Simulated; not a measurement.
**Single-point calculation, with input and output: TaAs**

- system: TaAs (Pmm2, 8 atoms in the cell)
- method: DFT PBE, scalar-relativistic, plane waves, PAW, no spin polarisation

The structure derives from a Materials Project entry. It belongs to a series of runs on one base structure; here: the crystal opened by +4.50 A across the cut. Figures and captions count atoms from 1; the log counts them from 0 in places.

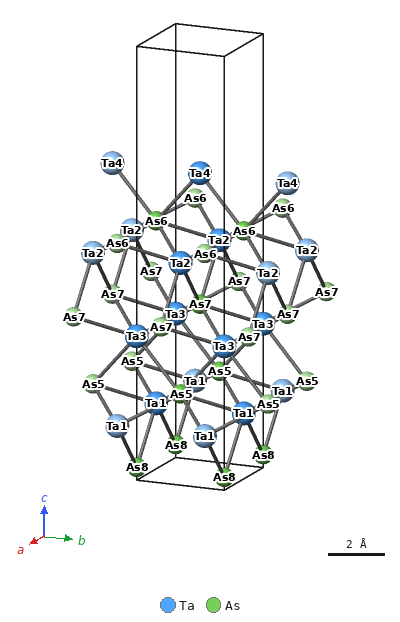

Figure 1. The structure as given in the input (ball-and-stick view of the cell of the calculation, seen slightly off an axis; neighbours outside the cell are drawn fainter; atoms are numbered from 1 in the order of the input). An atom can appear more than once, as a periodic image. Near neighbours in the periodic cell (some may lie outside the picture): Ta has 6 As at 2.62 to 2.63 Å; Ta has 2 As at 2.62 Å; As has 6 Ta at 2.62 to 2.63 Å; As has 2 Ta at 2.62 Å.

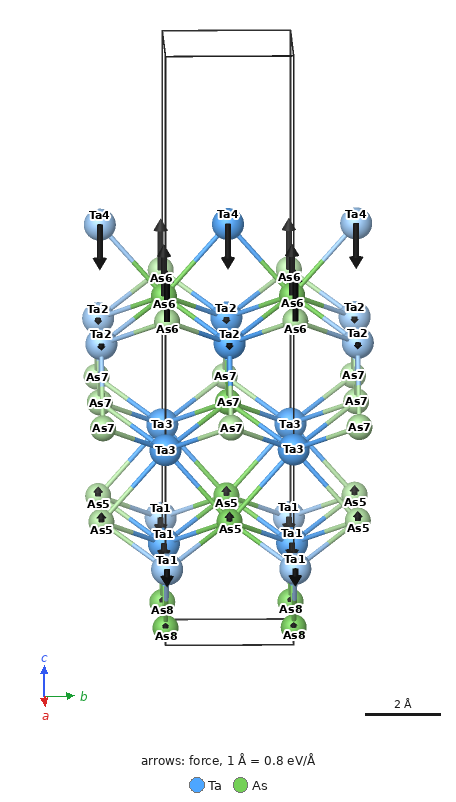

Figure 2. Forces on the atoms as black arrows (ball-and-stick view of the cell of the calculation, seen at an oblique angle; neighbours outside the cell are drawn fainter; atoms are numbered from 1 in the order of the input); the smallest are left out. The largest act on As6 (1.14 eV/Å); Ta4 (1.01 eV/Å); Ta1 (0.40 eV/Å). The geometry is not a stationary point of this energy.

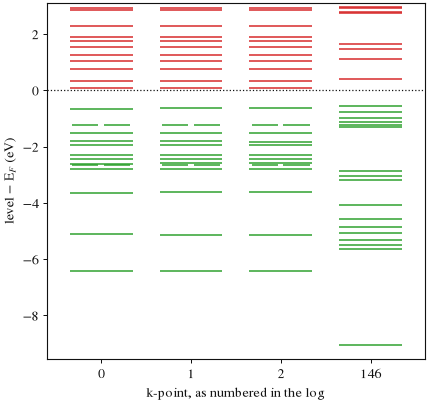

Figure 3. Kohn–Sham levels near the Fermi level (dotted) at the few k-points that the log prints; levels within 0.02 eV of each other stand side by side. The system is metallic on the full mesh.

The input that produced these results follows, with the program's output.

Input:
```yaml
crystal:
  lattice:
    - [-3.4628971701, 0.0, 0.0]
    - [0.0, -3.4628971701, 0.0]
    - [0.0, 0.0, 16.2345878949]
  atoms:
    - { symbol: Ta, position: [0.5, 1.0, 0.1509772019] }
    - { symbol: Ta, position: [0.0, 0.5, 0.5123842167] }
    - { symbol: Ta, position: [0.0, 0.0, 0.3316807093] }
    - { symbol: Ta, position: [0.5, 0.5, 0.6930877241] }
    - { symbol: As, position: [0.0, 0.5, 0.2104293937] }
    - { symbol: As, position: [0.5, 1.0, 0.5718364085] }
    - { symbol: As, position: [0.5, 0.5, 0.3911329011] }
    - { symbol: As, position: [1.0, 1.0, 0.0297258863] }
basis:
  ecutwfc: 420
kpoints:
  mp_grid: { grid: [13, 13, 4] }
hamiltonian:
  xc: pbe
scf:
  occupations: { method: gaussian, width: 0.15 }
output:
  forces: true
  stress: true
  eigenvalues: true
```

Command:
```bash
dft run input.yaml --threads 2 --pin off --max-ram 5120MiB --backend cpu --events-out ev --progress --plain --runs-dir out
```

Output:
```
Engine: dft, x86_64-unknown-linux-gnu
Pseudopotentials: kind: paw
Pseudopotential: Ta, paw, valence charge 13, recommended cutoff 420 eV (normal), Ta.paw
Pseudopotential: As, paw, valence charge 15, recommended cutoff 420 eV (normal), As.paw
Functional definition: PBE
  parameter kappa = 0.804
  parameter beta = 0.06672455060314922
  exchange = pbe_x(kappa = kappa, mu = beta*pi^2/3)
  correlation = pbe_c(beta = beta)
Crystal: 8 atoms, lattice volume = 194.680 Å³
Basis set: ecut = 420 eV, 3787 PW (Γ), exchange–correlation on 48×48×240 points (8 copies of the dense FFT grid, shifted against one another)
Bands: 68, of which v1, the nominal top of the filled ones, is band 56 counted from 1 (55 counted from 0)
Symmetry: 4 space group operations
Space group: Pmm2 (ITA 25), of the structure as read, at distance tolerance 5.8e-5 Å
k-points: 147 of 676 (time reversal used)
Non-local potential: Ta, projectors of the file, l = 0: 3, l = 1: 2, l = 2: 2, l = 3: 1
Non-local potential: As, projectors of the file, l = 0: 2, l = 1: 2, l = 2: 3, l = 3: 1
PAW form: soft (Blöchl's): semilocal exchange-correlation on the pseudo side does not see the compensation charge
PAW one-centre angular grid: Ta, 590 points (default); XC on 64 Gauss nodes
PAW one-centre angular grid: As, 590 points (default); XC on 64 Gauss nodes
Initial density: superposition of atomic densities (neutral atoms: chi_scale 0, normalization atom), corrected by the library's trained network
Initial wavefunctions: pseudopotential atomic-orbital guess
Functional: x = pbe(κ = 0.804, μ = 0.2195149727645171), c = pbe(β = 0.06672455060314922)
SCF iter   1: F=—  HF=-59153.022020 eV  |F-HF|=—  |Δ(HF+E_count)|=         —  Δρ=1.72e-2  dr2=1.71e1  ethr=1.77e-3  ⟨swp⟩=6.5  Hψ=36954  notcnv=0
preconditioner: auto → LDOS  [metal: Δε(μ)=0.006 eV  Ē_g=6.577 eV  σ=0.150 eV  W_gap=0.02  n_scr=48 (ndim 8)  ℏωp=16.8 eV  f_vac=0.163  D(μ)=4.46/eV (n_scr^D=30)  β→1.0]
SCF iter   2: F=—  HF=-59152.709852 eV  |F-HF|=—  |Δ(HF+E_count)|=   3.12e-1  Δρ=9.12e-3  dr2=2.42e0  ethr=1.77e-3  ⟨swp⟩=2.1  Hψ=12611  notcnv=0  defer=521
SCF iter   3: F=—  HF=-59152.637717 eV  |F-HF|=—  |Δ(HF+E_count)|=   7.21e-2  Δρ=1.75e-3  dr2=2.10e-2  ethr=1.77e-3  ⟨swp⟩=1.6  Hψ=9819  notcnv=0  defer=497
SCF iter   4: F=—  HF=-59152.635292 eV  |F-HF|=—  |Δ(HF+E_count)|=   2.43e-3  Δρ=4.51e-4  dr2=1.99e-3  ethr=1.87e-5  ⟨swp⟩=2.0  Hψ=13886  notcnv=0  defer=132
SCF iter   5: F=—  HF=-59152.635394 eV  |F-HF|=—  |Δ(HF+E_count)|=   1.03e-4  Δρ=1.93e-4  dr2=2.88e-4  ethr=1.78e-6  ⟨swp⟩=2.0  Hψ=12414  notcnv=0  defer=132
SCF iter   6: F=—  HF=-59152.635386 eV  |F-HF|=—  |Δ(HF+E_count)|=   8.85e-6  Δρ=7.32e-5  dr2=3.75e-5  ethr=2.57e-7  ⟨swp⟩=2.0  Hψ=17186  notcnv=0  defer=132
SCF iter   7: F=—  HF=-59152.635572 eV  |F-HF|=—  |Δ(HF+E_count)|=   1.87e-4  Δρ=2.40e-5  dr2=3.76e-6  ethr=3.34e-8  ⟨swp⟩=2.0  Hψ=11937  notcnv=0  defer=125
SCF iter   8: F=—  HF=-59152.635573 eV  |F-HF|=—  |Δ(HF+E_count)|=   5.19e-7  Δρ=8.34e-6  dr2=3.12e-7  ethr=3.36e-9  ⟨swp⟩=2.0  Hψ=12374  notcnv=0  defer=125
SCF iter   9: F=-59152.635573 eV  HF=-59152.635573 eV  |F-HF|=3.15e-8  |Δ(HF+E_count)|=   7.06e-8  Δρ=2.57e-6  dr2=5.10e-8  ethr=8.93e-11  ⟨swp⟩=12.3  Hψ=43885  notcnv=0
SCF 1 converged in 9 iterations: F = -59152.635573 eV  dr2 = 5.10e-8
  greatest PAW one-centre occupation: 0.999 electrons in one spin orbital (limit 2), on the As atom at site 5 (counted from 0), in its partial waves of l = 2
SCF converged after 9 iterations
Free energy (F): -59152.635573 eV
Harris-Foulkes:  -59152.635573 eV  (|F-HF|=3.15e-8)
Internal energy: -59152.565657 eV  (E = F + TS)
E sigma→0 (E₀):  -59152.600615 eV
Entropy (-TS):   -0.069916 eV (-8.739 meV/atom)
Fermi energy:    10.914690 eV
--- Per-component energies (eV) ---
  E_band       = -1763.348552
  E_kinetic    = 1871.272038
  E_local      = -26821.679872  (includes V_loc(G=0)·N_el)
  E_nonlocal   = -2624.514407
  E_hartree    = 13233.769550
  E_xc         = -1187.724276
  E_vxc        = -1129.547283  (∫ρ·V_xc dr)
  E_paw        = -40928.604723  (= ΣΔE_a)
  E_vpaw       = 473.571358  (= ΣTr[D̂ρ^β])
  E_aug_tail   = 0.000595  (compensation charges beyond the density's cutoff)
  E_ewald      = -2695.084562
  E_smearing   = -0.069916  (= −TS)
  E_closure    = 0.000000  (closes the sum)
  Σ components = -59152.635573   (vs F -59152.635573, Δ=0.00e0)
--- Forces (eV/Å), atoms counted from 1 ---
  atom   1  Ta     0.00000000     0.00000000    -0.39702098
  atom   2  Ta     0.00000000     0.00000000    -0.14981133
  atom   3  Ta     0.00000000     0.00000000     0.06136314
  atom   4  Ta     0.00000000     0.00000000    -1.01148135
  atom   5  As     0.00000000     0.00000000     0.21500109
  atom   6  As     0.00000000     0.00000000     1.13810614
  atom   7  As     0.00000000     0.00000000     0.02721876
  atom   8  As     0.00000000     0.00000000     0.11671825
  max |Σ_I F_I| component: 9.37e-5 eV/Å
--- Stress (GPa, compression-positive) ---
       -4.745420       0.000000       0.000000
        0.000000      -4.095123       0.000000
        0.000000       0.000000      -2.048967
  P = ⅓ Tr σ = -3.6298 GPa (-36.298 kbar)
--- Band table (eV; the first three rows and the last of 147) ---
  k-point 0: bands = ["-57.9720", "-57.4197", "-57.2916", "-57.2557", "-24.8449", "-24.8251", "-24.8086", "-24.8074", "-24.7988", "-24.7936", "-24.7722", "-24.7668", "-24.7610", "-24.7507", "-24.7488", "-24.7408", "-24.7346", "-24.7333", "-24.7320", "-24.5503", "-24.2387", "-24.2179", "-24.1042", "-24.0428", "-24.0420", "-23.9847", "-23.9606", "-23.9204", "-23.9062", "-23.8567", "-23.8263", "-23.7972", "-23.7634", "-23.7108", "-23.6574", "-23.6141", "-2.7084", "-2.0314", "-1.0786", "0.5486", "4.4939", "5.7925", "7.2814", "8.1354", "8.2611", "8.2757", "8.3055", "8.4858", "8.5997", "8.9534", "9.1190", "9.4128", "9.6712", "9.6818", "10.2659", "10.9863", "11.2273", "11.6793", "11.9571", "12.1691", "12.4544", "12.6813", "12.8174", "13.1831", "13.7638", "13.8252", "14.0056", "14.0684"]
  k-point 1: bands = ["-57.9720", "-57.4197", "-57.2916", "-57.2557", "-24.8449", "-24.8251", "-24.8086", "-24.8074", "-24.7988", "-24.7936", "-24.7722", "-24.7668", "-24.7610", "-24.7507", "-24.7488", "-24.7408", "-24.7346", "-24.7333", "-24.7320", "-24.5503", "-24.2387", "-24.2179", "-24.1042", "-24.0428", "-24.0420", "-23.9847", "-23.9606", "-23.9204", "-23.9062", "-23.8567", "-23.8263", "-23.7972", "-23.7634", "-23.7108", "-23.6574", "-23.6140", "-2.7084", "-2.0314", "-1.0785", "0.5484", "4.4963", "5.7841", "7.2937", "8.1319", "8.2611", "8.2757", "8.3174", "8.4865", "8.5997", "8.9534", "9.0950", "9.4091", "9.6713", "9.6819", "10.2725", "10.9913", "11.2271", "11.6791", "11.9571", "12.1691", "12.4544", "12.6819", "12.8177", "13.1831", "13.7636", "13.8271", "14.0043", "14.1027"]
  k-point 2: bands = ["-57.9720", "-57.4197", "-57.2916", "-57.2557", "-24.8449", "-24.8251", "-24.8086", "-24.8074", "-24.7988", "-24.7936", "-24.7722", "-24.7668", "-24.7610", "-24.7507", "-24.7488", "-24.7408", "-24.7346", "-24.7333", "-24.7320", "-24.5503", "-24.2387", "-24.2179", "-24.1042", "-24.0428", "-24.0420", "-23.9847", "-23.9606", "-23.9204", "-23.9062", "-23.8567", "-23.8263", "-23.7972", "-23.7634", "-23.7108", "-23.6574", "-23.6140", "-2.7084", "-2.0315", "-1.0783", "0.5483", "4.4988", "5.7758", "7.3060", "8.1285", "8.2611", "8.2757", "8.3297", "8.4874", "8.5997", "8.9533", "9.0699", "9.4059", "9.6714", "9.6819", "10.2787", "10.9962", "11.2270", "11.6789", "11.9571", "12.1691", "12.4544", "12.6824", "12.8180", "13.1831", "13.7632", "13.8285", "14.0031", "14.1085"]
  k-point 146: bands = ["-57.9654", "-57.4119", "-57.2837", "-57.2480", "-24.8928", "-24.8447", "-24.8106", "-24.8038", "-24.7972", "-24.7960", "-24.7902", "-24.7797", "-24.7710", "-24.7541", "-24.7520", "-24.7451", "-24.7406", "-24.7284", "-24.7154", "-24.5043", "-24.3481", "-24.3097", "-24.1020", "-24.0688", "-24.0520", "-24.0396", "-23.9887", "-23.9769", "-23.9368", "-23.9307", "-23.9202", "-23.8187", "-23.8088", "-23.7976", "-23.6781", "-23.5519", "-0.2727", "-0.2293", "-0.1756", "1.8755", "5.2901", "5.4246", "5.5920", "5.8535", "6.0613", "6.3371", "6.8261", "7.7404", "7.8711", "8.0490", "9.6096", "9.6827", "9.7930", "9.9382", "10.1499", "10.3676", "11.3313", "12.0286", "12.3894", "12.5646", "13.6552", "13.6860", "13.8408", "13.8803", "14.0653", "14.1409", "14.2509", "14.8124"]
```

Summary:

```tsv
quantity	value
outcome	converged
space group (tolerance 0.01 Å)	Pmm2 (25)
electrons treated	112
free energy	−59152.6356 eV
Fermi energy	10.915 eV
gap on the k-point mesh	none (metallic)
pressure	−3.63 GPa
largest force (length of the vector)	1.138 eV/Å
hardware	2 threads of Oxide Virtual Turin-like (Zen 5), 32 GiB of memory available, shared host
wall time	48 s (CPU time 94 s)
peak memory	1.5 GiB
```

Notes:

Spin–orbit coupling is left out, which matters for Ta.
